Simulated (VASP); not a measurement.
# Bands of Ti₂PTe₂ along high-symmetry lines

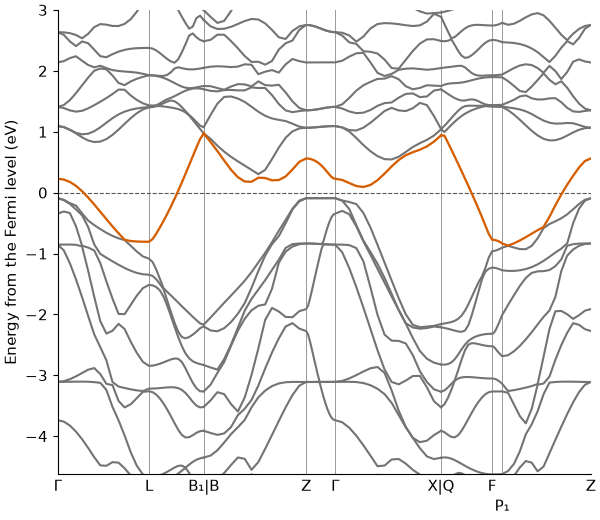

Ti₂PTe₂ (space group R3̄m, No. 166), a = 3.651 Å and c = 29.701 Å. The plot shows bands calculated in VASP with the r²SCAN functional (8 × 8 × 8 k-points). Zero is the Fermi level.

One band crosses the Fermi level on these lines, so there is no gap. It runs from −0.87 eV between P₁ and Z (about 7 % of the way from P₁) to 0.97 eV at B₁. Spin–orbit coupling is left out; with Te in the crystal it would split and shift some of these bands, gaps included.

The run (VASP, SCF and bands, r2SCAN, Ti2Te2P, 5 atoms, k-mesh 8×8×8, cutoff 400 eV) took 6.7 min on 4 MPI ranks of Intel Xeon 6975P-C (Granite Rapids), shared host.
